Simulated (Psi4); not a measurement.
**BLYP/def2-SVP run of C3H3NO (oxazole)**

Aim: the vertical ionisation energy of C3H3NO (oxazole) at BLYP/def2-SVP, from 2 runs. The job is set up through a Python script.

Program for the calculation: Psi4 1.11.

1 further run of the same task is left out (set aside as unsound or not needed).

**Measured values to compare with.**

From NIST CCCBDB, for the gas: dipole moment 1.5 D.

How close the calculation comes is told below.

### Step 1. Starting point

C3H3NO has 8 atoms, charge 0, and is taken as a singlet. As SMILES, `c1cocn1`. The coordinates come from a PBE0-D4/def2-TZVP relaxation.

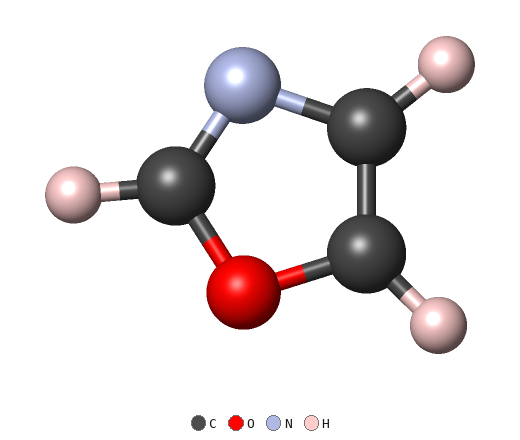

The structure, seen from a chosen angle (carbon dark grey, oxygen red, nitrogen light blue, hydrogen pink).

### Step 2. The energy at BLYP/def2-SVP

The input, job.py:

```python
import psi4

psi4.set_memory(1600000000)
psi4.set_num_threads(1)
psi4.set_output_file('run.log', False)

molecule = psi4.geometry("""
0 1
C     -0.061900     0.929600     0.395600
C      1.003400     0.196300     0.014100
O      0.543600    -0.991000    -0.459600
C     -0.792200    -0.904500    -0.335200
N     -1.214100     0.202900     0.162800
H     -0.086300     1.920900     0.818200
H      2.069100     0.345200     0.007300
H     -1.369200    -1.756600    -0.659100
units angstrom
symmetry c1
""")

psi4.set_options({
    'puream': True,
    'e_convergence': 1e-09,
    'd_convergence': 1e-08,
    'scf_type': 'pk',
    'dft_radial_points': 99,
    'dft_spherical_points': 590,
})

e_tot = psi4.energy('blyp/def2-SVP', molecule=molecule)
print(f'blyp/def2-SVP energy: {e_tot:.10f} Eh')
for k, v in sorted(psi4.core.scalar_variables().items()):
    print(f'{k:45s} {v:18.10f}')
```

Run with:

```
python job.py
```

run.log:

```text
[...]
  Running in c1 symmetry.
[...]
  Nuclear repulsion =  164.211462562789649
[...]
  Multiplicity = 1
[...]
  Nalpha       = 18
  Nbeta        = 18
[...]
    Number of basis functions: 85
[...]
   @RKS iter   1:  -245.49954871302981    2.15717e-01   8.93213e-03 DIIS/ADIIS
[...]
   @RKS iter  13:  -245.81822011523622   -1.30740e-12   1.02754e-09 DIIS
[...]
    Orbital Energies [Eh]
    ---------------------
    Doubly Occupied:
       1A    -18.862350     2A    -14.012082     3A    -10.001584
       4A     -9.979158     5A     -9.949186     6A     -1.035536
       7A     -0.828170     8A     -0.687389     9A     -0.564639
      10A     -0.531855    11A     -0.484840    12A     -0.423258
      13A     -0.409521    14A     -0.378400    15A     -0.345040
      16A     -0.283448    17A     -0.235758    18A     -0.221489
[...]
  @RKS Final Energy:  -245.81822011523622
   => Energetics <=
    Nuclear Repulsion Energy =            164.2114625627896487
    One-Electron Energy =                -658.0009882889326036
    Two-Electron Energy =                 280.7843760067832477
    DFT Exchange-Correlation Energy =     -32.8130703958764869
    Empirical Dispersion Energy =           0.0000000000000000
    VV10 Nonlocal Energy =                  0.0000000000000000
    Total Energy =                       -245.8182201152362154
[...]
 Multipole Moments:
 ------------------------------------------------------------------------------------
     Multipole            Electronic (a.u.)      Nuclear  (a.u.)        Total (a.u.)
 ------------------------------------------------------------------------------------
 L = 1.  Multiply by 2.5417464519 to convert [e a0] to [Debye]
 Dipole X            :         -0.2455888            0.8217875            0.5761987
 Dipole Y            :         -0.9618537            0.8734873           -0.0883664
 Dipole Z            :         -0.3922447            0.3168133           -0.0754314
 Magnitude           :                                                    0.5877955
[...]
```

On the terminal:

```text
blyp/def2-SVP energy: -245.8182201152 Eh
CURRENT ENERGY                                   -245.8182201152
CURRENT REFERENCE ENERGY                         -245.8182201152
DD SOLVATION ENERGY                                 0.0000000000
DFT FUNCTIONAL TOTAL ENERGY                      -245.8182201152
DFT TOTAL ENERGY                                 -245.8182201152
DFT VV10 ENERGY                                     0.0000000000
DFT XC ENERGY                                     -32.8130703959
GRID ELECTRONS ALPHA                               17.9999997951
GRID ELECTRONS BETA                                17.9999997951
GRID ELECTRONS TOTAL                               35.9999995902
NUCLEAR REPULSION ENERGY                          164.2114625628
ONE-ELECTRON ENERGY                              -658.0009882889
PCM POLARIZATION ENERGY                             0.0000000000
PE ENERGY                                           0.0000000000
SCF ITERATION ENERGY                             -245.8182201152
SCF ITERATIONS                                     13.0000000000
SCF TOTAL ENERGY                                 -245.8182201152
TWO-ELECTRON ENERGY                               280.7843760068
XC GRID RADIAL POINTS                              99.0000000000
XC GRID SPHERICAL POINTS                          590.0000000000
XC GRID TOTAL POINTS                           438300.0000000000
```

Run time: 12 s. Hardware: 1 thread of Intel Xeon 6975P-C (Granite Rapids), shared host; peak memory 0.81 GiB.

### Step 3. The doublet cation: energy and gradient at UBLYP/def2-SVP

The input, c3h3no.xyz:

```xyz
8
C3H3NO
C     -0.061900     0.929600     0.395600
C      1.003400     0.196300     0.014100
O      0.543600    -0.991000    -0.459600
C     -0.792200    -0.904500    -0.335200
N     -1.214100     0.202900     0.162800
H     -0.086300     1.920900     0.818200
H      2.069100     0.345200     0.007300
H     -1.369200    -1.756600    -0.659100
```

The input, run.py:

```python
import psi4

psi4.set_memory(1600000000)
psi4.set_num_threads(1)
psi4.set_output_file('output.dat', False)

with open('c3h3no.xyz') as f:
    atoms = ''.join(f.readlines()[2:])
mol = psi4.geometry('1 2\n' + atoms + 'symmetry c1\nno_reorient\nno_com')

psi4.set_options({
    'basis': 'def2-SVP',
    'reference': 'uks',
    'puream': True,
    'e_convergence': 1e-09,
    'd_convergence': 1e-08,
    'scf_type': 'pk',
    'dft_radial_points': 99,
    'dft_spherical_points': 590,
    'maxiter': 100,
})

result, w = psi4.gradient("blyp", return_wfn=True)
psi4.oeprop(w, "LOWDIN_CHARGES", "QUADRUPOLE", "WIBERG_LOWDIN_INDICES")
print('gradient / Eh bohr^-1')
print(result.np.round(6))
print(f'energy = {w.energy():.10f} Eh')
```

Run with:

```
python run.py
```

output.dat, cut to the lines that bear on the results:

```text
[...]
  Running in c1 symmetry.
[...]
  Nuclear repulsion =  164.211462562789649
[...]
  Multiplicity = 2
[...]
  Nalpha       = 18
  Nbeta        = 17
[...]
    Number of basis functions: 85
[...]
   @UKS iter   1:  -245.29512369464808    4.20142e-01   6.78617e-03 DIIS/ADIIS
[...]
   @UKS iter  15:  -245.46553490502970   -1.30740e-12   6.25802e-09 DIIS
[...]
   @S^2 Observed:                7.548657633E-01
[...]
  @UKS Final Energy:  -245.46553490502970
   => Energetics <=
    Nuclear Repulsion Energy =            164.2114625627896487
    One-Electron Energy =                -647.9933508178676220
    Two-Electron Energy =                 270.8138992818267070
    DFT Exchange-Correlation Energy =     -32.4975459317784114
    Empirical Dispersion Energy =           0.0000000000000000
    VV10 Nonlocal Energy =                  0.0000000000000000
    Total Energy =                       -245.4655349050296991
[...]
  -Total Gradient:
     Atom            X                  Y                   Z
    ------   -----------------  -----------------  -----------------
       1        0.085996586501    -0.027588935418    -0.017334600477
       2       -0.048784475118     0.056196021440     0.027056234243
       3       -0.038640965488     0.004443479663     0.004437122254
       4        0.003942028442     0.030408639567     0.012634585782
       5        0.005190736000    -0.058937894204    -0.025381053351
       6        0.000297908286    -0.014618667857    -0.006236105868
       7       -0.017063807001    -0.003053738121    -0.000177248050
       8        0.009057540092     0.013151310391     0.005001421978
[...]
 Multipole Moments:
 ------------------------------------------------------------------------------------
     Multipole            Electronic (a.u.)      Nuclear  (a.u.)        Total (a.u.)
[...]
```

On the terminal:

```text
gradient / Eh bohr^-1
[[ 0.085997 -0.027589 -0.017335]
 [-0.048784  0.056196  0.027056]
 [-0.038641  0.004443  0.004437]
 [ 0.003942  0.030409  0.012635]
 [ 0.005191 -0.058938 -0.025381]
 [ 0.000298 -0.014619 -0.006236]
 [-0.017064 -0.003054 -0.000177]
 [ 0.009058  0.013151  0.005001]]
energy = -245.4655349050 Eh
```

Run time: 24 s. Hardware: 1 thread of Intel Xeon 6975P-C (Granite Rapids), shared host; peak memory 0.81 GiB.

### Step 4. Outcome

Level: BLYP/def2-SVP.

| quantity | value |
| --- | --- |
| singlet C3H3NO: total energy | -245.81822 Eh |
| singlet C3H3NO: dipole moment | 1.49 D |
| singlet C3H3NO: HOMO energy | -6.03 eV |
| singlet C3H3NO: LUMO energy | -0.81 eV |
| singlet C3H3NO: HOMO–LUMO gap | 5.22 eV |
| doublet cation: total energy | -245.46553 Eh |
| doublet cation: HOMO energy (highest over α and β) | -13.40 eV |
| doublet cation: LUMO energy (lowest over α and β) | -13.16 eV |
| doublet cation: ⟨S²⟩ | 0.755 |
| doublet cation: largest force on an atom | 4.729 eV/Å |
| vertical ionisation energy (to the doublet cation) | 9.597 eV |

The vertical ionisation energy comes to 9.60 eV (926 kJ/mol). The negative HOMO energy of the first species, 6.03 eV, lies 3.57 eV below that difference. At BLYP/def2-SVP: The measured dipole moment is 1.50 D (NIST CCCBDB); the computed value is within 0.01 D.
